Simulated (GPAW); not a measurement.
# The K edge of Al: what the core hole does

Aluminum (Al) in the cubic space group Fm3̄m, a = 4.050 Å. The absorbing Al atom has 12 Al at 2.86 Å as nearest neighbours. The Al K edge was computed with PBE in GPAW, from dipole transitions into the empty bands. The lines are broadened by a Gaussian of 0.9 eV full width that widens to 3.5 eV at 25 eV.

Both curves are for the same site and scaled to the same mean over the first 20 eV, so a change of the whole doesn't show. Each counts energy from its own Fermi level.

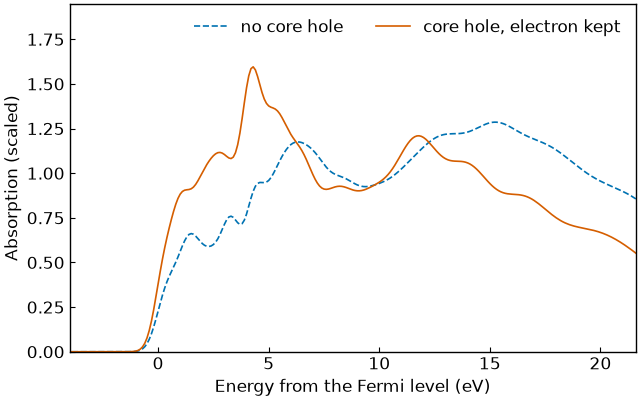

With the hole, the first 6 eV of the scaled curve hold 1.5 times the weight that they hold without it. Point by point the curves differ by up to 46 % of the greatest height. One expects this: the hole pulls the empty states of its own atom down. The cell is small for a core hole: its images are 5.7 Å away. Part of the fall towards the end of the range may be lost weight, since the method's partial waves grow incomplete there.

Wall times of the underlying runs (GPAW, PBE, Al, cutoff 430 eV), all on 1 thread of Arm Neoverse V2, shared host:

| run | atoms | k-mesh | spectrum's k-mesh | empty bands | core hole | wall time |
| --- | --- | --- | --- | --- | --- | --- |
| SCF | 1 | 10×10×10 | – | – | – | 2.9 s |
| core-level spectrum | 1 | 14×14×14 | 13×13×13 | 13 | – | 14 s |
| core-level spectrum | 8 | 5×5×5 | 7×7×7 | 82 | XCH | 17 min |
